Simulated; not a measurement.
**Run report: WC, single-point calculation**

System: WC (slab, 14 atoms in the cell).
Method: DFT PBEsol, scalar-relativistic, plane waves, PAW, no spin polarisation.

The structure derives from an entry of the Crystallography Open Database. Figures and captions count atoms from 1; the log counts them from 0 in places.

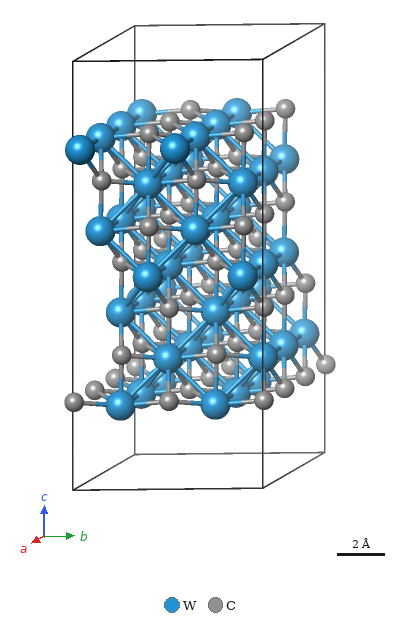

Figure 1. The structure as given in the input (ball-and-stick view of the 3 × 2 repeat of the cell, with the vacuum cut short, seen slightly off an axis).

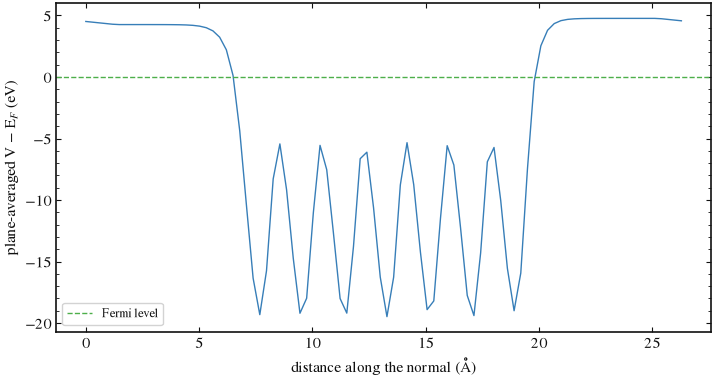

Figure 2. Plane average of the electrostatic potential energy of an electron across the cell, from the Fermi level. The vacuum level lies 4.76 eV above the Fermi level on the upper side and 4.26 eV on the lower.

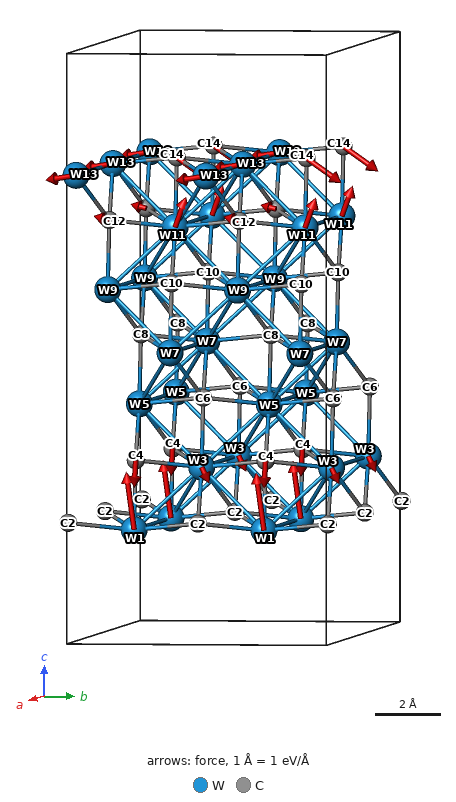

Figure 3. Forces on the atoms as red arrows (ball-and-stick view of the 2 × 2 repeat of the cell, with the vacuum cut short, seen slightly off an axis; atoms are numbered from 1 in the order of the input); the smallest are left out. The largest act on W1 (1.84 eV/Å); C14 (1.39 eV/Å); W13 (1.06 eV/Å); W11 (1.04 eV/Å), among others. The geometry is not a stationary point of this energy.

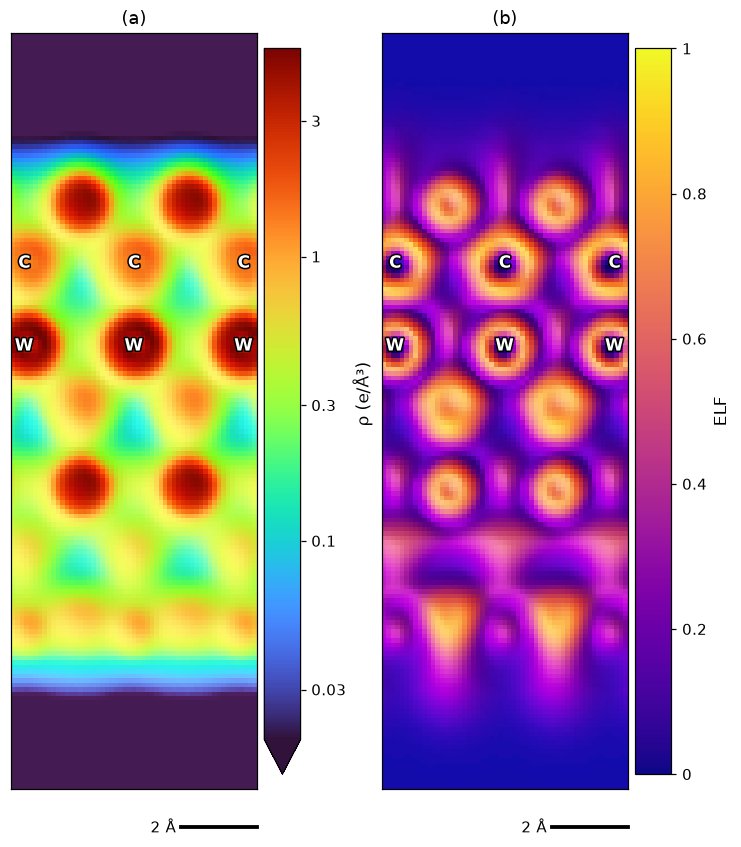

Figure 4. (a) valence pseudo-density; (b) ELF on the (010) plane of the calculation cell, a cut from vacuum to vacuum. W–C (2.19 Å): ρ is about 0.68 e/Å³ halfway; the ELF is about 0.30 at the midpoint. W–W (2.90 Å): ρ is about 0.34 e/Å³ halfway; the ELF is about 0.35 at the midpoint (no shared electron pair). The density dies away to nearly zero in the vacuum. The strong features right at W lie inside the PAW spheres (semicore, d or f shells) and say nothing about bonding. In a PAW calculation such maps are meaningful between the atoms, not at the nuclei.

The input that produced these results follows, with the program's output.

The input
```yaml
crystal:
  lattice:
    - [2.8984102022, 0.0, 0.0]
    - [-1.4492051011, 3.781127398, 0.0]
    - [0.0, 0.0, 26.576178631]
  atoms:
    - { symbol: W, position: [0.7203476111, 0.4406952222, 0.2822076155] }
    - { symbol: C, position: [0.007072213, 0.0141444259, 0.2939801768] }
    - { symbol: W, position: [0.4406952222, 0.8813904444, 0.3528429834] }
    - { symbol: C, position: [0.7274198241, 0.4548396481, 0.3646155448] }
    - { symbol: W, position: [0.1610428333, 0.3220856666, 0.4234783514] }
    - { symbol: C, position: [0.4477674352, 0.8955348703, 0.4352509127] }
    - { symbol: W, position: [0.8813904444, 0.7627808888, 0.4941137193] }
    - { symbol: C, position: [0.1681150463, 0.3362300925, 0.5058862807] }
    - { symbol: W, position: [0.6017380555, 0.203476111, 0.5647490873] }
    - { symbol: C, position: [0.8884626574, 0.7769253147, 0.5765216486] }
    - { symbol: W, position: [0.3220856666, 0.6441713332, 0.6353844552] }
    - { symbol: C, position: [0.6088102685, 0.2176205369, 0.6471570166] }
    - { symbol: W, position: [0.0424332777, 0.0848665555, 0.7060198232] }
    - { symbol: C, position: [0.3291578796, 0.6583157592, 0.7177923845] }
basis:
  ecutwfc: 420
kpoints:
  mp_grid: { grid: [13, 9, 1] }
hamiltonian:
  xc: pbesol
scf:
  occupations: { method: gaussian, width: 0.1 }
output:
  forces: true
  stress: true
  eigenvalues: true
  write_density: true
  write_potential: true
  elf: true
  volumetric_format: npy
efield:
  axis: 3
  dipole_correction: true
```

Run as:
```bash
dft run input.yaml --threads 1 --pin off --max-ram 2560MiB --backend cpu --events-out ev --progress --plain --runs-dir out
```

Log
```
Warning: crystal.symmetry: narrowed to the stabiliser of the k-point mesh — unitary ops 2 → 1; excluded 1 operation that carries a point of the 13×9×1 mesh (shift [0, 0, 0]) off the mesh (the run samples exactly the mesh kpoints.mp_grid names, as under crystal.symmetry.detect: false, and its converged state has the mesh's symmetry, not the crystal's; ε∞, the Born charges and the force constants of a linear response (`dielectric:` by the response, `phonons.method: dfpt`) are averaged over those of the crystal's operations that the state keeps within a tolerance, where `mesh_tensors`, `unaveraged_element` or `gamma_mean_max_change_ev_ang2` stands beside them; a row that `dielectric.field_direction` solves alone is averaged likewise, with nothing beside; a Γ-centred mesh of equal divisions is mapped onto itself by every operation and keeps the whole group, as does a half-shifted one under kpoints.further_shifts: images)
Engine: dft, x86_64-unknown-linux-gnu
Pseudopotentials: kind: paw
Pseudopotential: W, paw, valence charge 14, recommended cutoff 420 eV (normal), W.paw
Pseudopotential: C, paw, valence charge 4, recommended cutoff 420 eV (normal), C.paw
Functional definition: PBEsol
  exchange = pbesol_x
  correlation = pbesol_c
Crystal: 14 atoms, lattice volume = 291.255 Å³
Basis set: ecut = 420 eV, 5697 PW (Γ), exchange–correlation on 40×60×360 points (8 copies of the dense FFT grid, shifted against one another)
Bands: 77, of which v1, the nominal top of the filled ones, is band 63 counted from 1 (62 counted from 0)
Symmetry: 1 space group operations
k-points: 59 of 117 (time reversal used)
Non-local potential: W, projectors of the file, l = 0: 3, l = 1: 2, l = 2: 2, l = 3: 1
Non-local potential: C, projectors of the file, l = 0: 2, l = 1: 2, l = 2: 1
PAW form: soft (Blöchl's): semilocal exchange-correlation on the pseudo side does not see the compensation charge
PAW frozen core: W, regenerated for the run's functional, and the local potential with it (the file was generated under x = pbe(κ = 0.804, μ = 0.2195149727645171), c = pbe(β = 0.06672455060314922))
PAW frozen core: C, regenerated for the run's functional, and the local potential with it (the file was generated under x = pbe(κ = 0.804, μ = 0.2195149727645171), c = pbe(β = 0.06672455060314922))
PAW one-centre angular grid: W, 590 points (default); XC on 64 Gauss nodes
PAW one-centre angular grid: C, 110 points (default); XC on 64 Gauss nodes
Initial density: superposition of atomic densities (neutral atoms: chi_scale 0, normalization atom), corrected by the library's trained network
Initial wavefunctions: pseudopotential atomic-orbital guess
Functional: x = pbesol(κ = 0.804, μ = 0.12345679012345678), c = pbesol(β = 0.046)
SCF iter   1: F=—  HF=-73520.178749 eV  |F-HF|=—  |Δ(HF+E_count)|=         —  Δρ=9.59e-3  dr2=1.26e0  ethr=1.77e-3  p=-0.049 e·Å  D=-3.02e-2 V/Å  ΔV_dip=0.80 eV  dr2_dipole=7.54e-1  V_vac-E_F(+/−)=5.02/4.22 eV  ⟨swp⟩=7.6  Hψ=21025  notcnv=0  defer=40
efield: sawtooth ramp at fractional position 0.9500 (placed from the atoms, in the widest stretch of the axis that holds none; the zero of the levels goes with the place), width 0.1000; the density the first Hamiltonian is built on has a dipole p = -0.049 e·Å; the dipole correction subtracts the counter field D = -3.02e-2 V/Å, which shifts the + side's vacuum level by +0.80 eV against the − side's; the planar-averaged density in the ramp window peaks in size at 5.6e-5 e/Å³
preconditioner: auto → LDOS  [metal: Δε(μ)=0.018 eV  Ē_g=7.704 eV  σ=0.100 eV  W_gap=0.10  n_scr=70 (ndim 8)  ℏωp=18.2 eV  f_vac=0.443  D(μ)=3.38/eV (n_scr^D=12)  β→1.0]
SCF iter   2: F=—  HF=-73520.209115 eV  |F-HF|=—  |Δ(HF+E_count)|=   3.04e-2  Δρ=9.54e-3  dr2=4.50e-1  ethr=9.98e-4  p=-0.024 e·Å  D=-1.50e-2 V/Å  ΔV_dip=0.40 eV  dr2_dipole=1.11e-2  V_vac-E_F(+/−)=4.63/4.23 eV  ⟨swp⟩=2.1  Hψ=7681  notcnv=0  defer=447
SCF iter   3: F=—  HF=-73520.127136 eV  |F-HF|=—  |Δ(HF+E_count)|=   8.20e-2  Δρ=1.37e-3  dr2=1.04e-2  ethr=3.57e-4  p=-0.031 e·Å  D=-1.91e-2 V/Å  ΔV_dip=0.51 eV  dr2_dipole=9.22e-4  V_vac-E_F(+/−)=4.75/4.24 eV  ⟨swp⟩=2.0  Hψ=6540  notcnv=0  defer=447
SCF iter   4: F=—  HF=-73520.124791 eV  |F-HF|=—  |Δ(HF+E_count)|=   2.35e-3  Δρ=6.12e-4  dr2=1.73e-3  ethr=8.24e-6  p=-0.031 e·Å  D=-1.93e-2 V/Å  ΔV_dip=0.51 eV  dr2_dipole=4.08e-4  V_vac-E_F(+/−)=4.77/4.25 eV  ⟨swp⟩=3.0  Hψ=8179  notcnv=0  defer=447
SCF iter   5: F=—  HF=-73520.124700 eV  |F-HF|=—  |Δ(HF+E_count)|=   9.06e-5  Δρ=2.18e-4  dr2=2.94e-4  ethr=1.37e-6  p=-0.031 e·Å  D=-1.91e-2 V/Å  ΔV_dip=0.51 eV  dr2_dipole=1.03e-4  V_vac-E_F(+/−)=4.76/4.26 eV  ⟨swp⟩=2.0  Hψ=6060  notcnv=0  defer=447
SCF iter   6: F=—  HF=-73520.124698 eV  |F-HF|=—  |Δ(HF+E_count)|=   2.02e-6  Δρ=6.81e-5  dr2=2.53e-5  ethr=2.34e-7  p=-0.031 e·Å  D=-1.90e-2 V/Å  ΔV_dip=0.50 eV  dr2_dipole=5.79e-6  V_vac-E_F(+/−)=4.76/4.26 eV  ⟨swp⟩=2.1  Hψ=6224  notcnv=0  defer=447
SCF iter   7: F=—  HF=-73520.124767 eV  |F-HF|=—  |Δ(HF+E_count)|=   6.89e-5  Δρ=2.34e-5  dr2=1.92e-6  ethr=2.01e-8  p=-0.030 e·Å  D=-1.89e-2 V/Å  ΔV_dip=0.50 eV  dr2_dipole=1.07e-7  V_vac-E_F(+/−)=4.76/4.26 eV  ⟨swp⟩=3.1  Hψ=8901  notcnv=0  defer=423
SCF iter   8: F=—  HF=-73520.124768 eV  |F-HF|=—  |Δ(HF+E_count)|=   1.41e-6  Δρ=9.55e-6  dr2=3.86e-7  ethr=1.53e-9  p=-0.030 e·Å  D=-1.89e-2 V/Å  ΔV_dip=0.50 eV  dr2_dipole=1.53e-10  V_vac-E_F(+/−)=4.76/4.26 eV  ⟨swp⟩=2.4  Hψ=6942  notcnv=0  defer=423
SCF iter   9: F=-73520.124769 eV  HF=-73520.124769 eV  |F-HF|=1.07e-8  |Δ(HF+E_count)|=   2.58e-7  Δρ=3.21e-6  dr2=6.79e-8  ethr=7.94e-11  p=-0.030 e·Å  D=-1.89e-2 V/Å  ΔV_dip=0.50 eV  dr2_dipole=2.38e-9  V_vac-E_F(+/−)=4.76/4.26 eV  ⟨swp⟩=23.4  Hψ=45759  notcnv=0
SCF 1 converged in 9 iterations: F = -73520.124769 eV  dr2 = 6.79e-8
  greatest PAW one-centre occupation: 1.000 electrons in one spin orbital (limit 2), on the W atom at site 10 (counted from 0), in its partial waves of l = 0
WARN: The output density's exchange-correlation potential varies sharply where the density is thin. Do not read a vacuum level from v_tot or v_xc, or from such a field of the output density. On a cell that repeats whose density bears no net charge and no dipole along the vacuum's axis use v_es (v_loc + v_h of the components); under efield.dipole_correction with no amplitude use v_es + v_field, which holds any external_charges[].barrier, or the levels of the report's work_function block, which leave it out; under a non-zero efield.amplitude the vacuum is tilted and has no level; on a cell that repeats and bears such a dipole with no correction it is tilted too, and efield.dipole_correction with no amplitude gives each side of its ramp a level where efield: is served; in a cell that repeats whose density bears a net charge (total_charge, or a fill off its count) it is curved and has none; of a slab under crystal.periodic whose density bears no net charge use v_es, which has a level on each side, short of where the two are joined; of another it falls or rises all the way out and has none; of a slab beside external_charges read slab_vacuum_level instead, which it has where they leave it neutral. The grid or the basis barely resolves most such structure, and the values can differ between equally converged runs; as a rule a tighter scf.convergence.dr2_threshold does not remove it. Where the density itself ripples (under the LDA too) a higher basis.ecutwfc lessens it. The files hold the spikes' plane waves up to the density's cutoff. Files: v_tot_of_output_density and the like, and their columns of v_z.tsv (output.write_potential); v_xc_of_output_density and the like, and their columns of v_comp_z.tsv (output.write_potential_components). Measured: with its Gaussian average of σ = 0.25 Å subtracted twice, the exchange-correlation potential is over 0.1 eV at 128 of the grid points where the equally averaged density (valence and model cores) is under 1e-3 e/Å³, and 0.204 eV at the most among them, at an averaged density of 4.5e-8 e/Å³. The input density's (outcome.potential() and, of a run that writes arrays, v_tot and v_xc) is over 0.1 eV, so measured, at 63 points of its own thin density, 0.151 eV at the most. See output.write_potential in the manual, Limitations
SCF converged after 9 iterations
Free energy (F): -73520.124769 eV
Harris-Foulkes:  -73520.124769 eV  (|F-HF|=1.07e-8)
Internal energy: -73520.108009 eV  (E = F + TS)
E sigma→0 (E₀):  -73520.116389 eV
Entropy (-TS):   -0.016760 eV (-1.197 meV/atom)
Fermi energy:    8.031310 eV
Dipole field:    D = -0.018906 V/Å  (p = -0.030431 e·Å, saw-weighted, corrected)
Work function:   Φ+ = 4.7634 eV   Φ− = 4.2609 eV
Levels:          The Fermi level and band energies are counted from a zero that moves with the ramp; work functions are not
--- Per-component energies (eV) ---
  E_band       = -1985.317159
  E_kinetic    = 3774.355252
  E_local      = -154304.976397  (includes V_loc(G=0)·N_el)
  E_nonlocal   = 200.915992
  E_hartree    = 75682.664327
  E_xc         = -2192.299741
  E_vxc        = -2088.000161  (∫ρ·V_xc dr)
  E_paw        = -59715.548886  (= ΣΔE_a)
  E_vpaw       = -932.719582  (= ΣTr[D̂ρ^β])
  E_aug_tail   = -0.000439  (compensation charges beyond the density's cutoff)
  E_efield     = 0.000288  (sawtooth field / dipole correction)
  E_vefield    = -0.206455  (∫n·V_field dr)
  E_ewald      = 63033.081345
  E_core_change = 1.700249  (= ΣΔE_core)
  E_smearing   = -0.016760  (= −TS)
  E_closure    = 0.000000  (closes the sum)
  Σ components = -73520.124769   (vs F -73520.124769, Δ=0.00e0)
--- Forces (eV/Å), atoms counted from 1 ---
  atom   1  W      0.00341830    -0.26869175     1.81534581
  atom   2  C     -0.00614471     0.11495048    -0.31332622
  atom   3  W      0.00263269     0.26323393    -0.50260481
  atom   4  C      0.00134962    -0.05030171    -0.87650290
  atom   5  W     -0.00107370    -0.00285337    -0.06368055
  atom   6  C     -0.00007355    -0.01679287    -0.04129023
  atom   7  W      0.00101519     0.02252043    -0.00217944
  atom   8  C     -0.00128104    -0.03755085    -0.01926328
  atom   9  W      0.00029545    -0.22850311    -0.05084960
  atom  10  C     -0.00056678     0.22388477    -0.08116399
  atom  11  W     -0.00953100     0.36474716     0.97184511
  atom  12  C      0.00689616    -0.53244174     0.09999534
  atom  13  W      0.00013164    -1.04148130    -0.21258211
  atom  14  C      0.00292948     1.18926205    -0.72362831
  max |Σ_I F_I| component: 1.15e-4 eV/Å
--- Stress (GPa, compression-positive) ---
       -2.687405      -0.001788       0.005710
       -0.001788      -8.045712       0.316864
        0.005710       0.316864      -2.856794
  P = ⅓ Tr σ = -4.5300 GPa (-45.300 kbar)
--- Band table (eV; the first three rows and the last of 59) ---
  k-point 0: bands = ["-66.1460", "-65.9802", "-65.9199", "-65.8870", "-65.8633", "-65.8410", "-65.7819", "-30.6878", "-30.5369", "-30.5289", "-30.4766", "-30.4544", "-30.3709", "-30.3292", "-30.2230", "-30.1835", "-30.0819", "-30.0425", "-29.9915", "-29.9624", "-29.9584", "-29.9374", "-29.9350", "-29.9257", "-29.8734", "-29.8453", "-29.8365", "-29.7983", "-6.3401", "-5.7193", "-4.7706", "-3.8105", "-3.3244", "-3.1532", "-2.7728", "1.3519", "1.4323", "1.8854", "2.5523", "3.3187", "3.5646", "3.7243", "3.8247", "3.9355", "3.9879", "4.0286", "4.1951", "4.3147", "4.4692", "4.6658", "4.6972", "4.9201", "5.0215", "5.1114", "5.4535", "5.9101", "6.3856", "6.4135", "6.5105", "7.1670", "7.3733", "7.8874", "8.3545", "8.9213", "9.2499", "9.4016", "9.5063", "9.8591", "10.1640", "10.2113", "10.9647", "11.2472", "11.2846", "11.3757", "11.5885", "12.0129", "12.1377"]
  k-point 1: bands = ["-66.1457", "-65.9794", "-65.9179", "-65.8867", "-65.8634", "-65.8424", "-65.7835", "-30.6944", "-30.5610", "-30.5448", "-30.4835", "-30.4609", "-30.3899", "-30.3166", "-30.2380", "-30.1638", "-30.0826", "-30.0284", "-29.9983", "-29.9665", "-29.9563", "-29.9407", "-29.9270", "-29.9235", "-29.8731", "-29.8377", "-29.8275", "-29.7905", "-6.1854", "-5.5768", "-4.6447", "-3.7031", "-3.2600", "-3.0819", "-2.6693", "1.1444", "1.3786", "1.6894", "2.2191", "2.8933", "3.3887", "3.8400", "3.9020", "4.0146", "4.1296", "4.2111", "4.3072", "4.3943", "4.6062", "4.7448", "4.7961", "5.0048", "5.0363", "5.2115", "5.6030", "5.7989", "6.3568", "6.5413", "6.6834", "7.1203", "7.4252", "7.7252", "8.1229", "8.7690", "8.8272", "9.4263", "9.4734", "9.6708", "10.1327", "10.2392", "10.7916", "10.8720", "11.2300", "11.6521", "11.7620", "12.0581", "12.1459"]
  k-point 2: bands = ["-66.1449", "-65.9773", "-65.9124", "-65.8861", "-65.8637", "-65.8460", "-65.7880", "-30.7123", "-30.6119", "-30.5748", "-30.5231", "-30.4649", "-30.4172", "-30.3120", "-30.2460", "-30.1468", "-30.0703", "-30.0132", "-30.0099", "-29.9854", "-29.9508", "-29.9385", "-29.9205", "-29.8982", "-29.8713", "-29.8222", "-29.8063", "-29.7735", "-5.7420", "-5.1686", "-4.2882", "-3.4173", "-3.1448", "-2.9177", "-2.3993", "0.8809", "0.9920", "1.3410", "1.6499", "2.2716", "2.9864", "3.8282", "3.9745", "4.0536", "4.1729", "4.3674", "4.5639", "4.6273", "4.9254", "5.0632", "5.0806", "5.2449", "5.2462", "5.5089", "5.6037", "5.9987", "6.2461", "6.5368", "6.8950", "7.0527", "7.1723", "7.5413", "7.7689", "8.3491", "8.4081", "8.9518", "9.0636", "9.6979", "9.8206", "10.2844", "10.6340", "10.8493", "11.0442", "11.8180", "11.8255", "11.8585", "11.9768"]
  k-point 58: bands = ["-66.1159", "-65.9448", "-65.8733", "-65.8555", "-65.8360", "-65.8203", "-65.7647", "-30.6734", "-30.6250", "-30.5888", "-30.5656", "-30.5309", "-30.5160", "-30.4886", "-30.4618", "-30.4414", "-30.3941", "-30.3357", "-30.2589", "-30.1489", "-30.1093", "-30.0850", "-30.0460", "-30.0217", "-30.0046", "-29.9624", "-29.9312", "-29.8441", "-3.3566", "-3.2802", "-3.1821", "-3.1436", "-2.9728", "-2.5539", "-1.7287", "0.9043", "1.1311", "1.2409", "1.4509", "1.6346", "1.8879", "2.2567", "2.5742", "2.9237", "3.6674", "3.7549", "3.8699", "4.2365", "4.3381", "4.5604", "4.6904", "4.8556", "5.1328", "5.5291", "5.9221", "6.2531", "6.6233", "6.6774", "7.0150", "7.0592", "7.3746", "7.6992", "8.1408", "9.1011", "9.5195", "9.8330", "9.9229", "10.3661", "11.2224", "11.5335", "11.9471", "12.0518", "12.2374", "12.2862", "12.4740", "12.6649", "12.8662"]
```

Summary

```tsv
quantity	value
outcome	converged
electrons treated	126
free energy	−73520.1248 eV
work function, top face	4.76 eV
work function, bottom face	4.26 eV
Fermi energy	8.031 eV
gap on the k-point mesh	none (metallic)
work function (upper face)	4.76 eV
largest force (length of the vector)	1.835 eV/Å
hardware	1 thread of Intel Xeon @ 2.70GHz, 189 GiB of memory available, shared host
wall time	3.2 min
peak memory	1.1 GiB
```

Warnings of the run: the k-point mesh lowers the symmetry that the run can use; the exchange-correlation potential is rough where the density is thin. Spin–orbit coupling is left out, which matters for W.
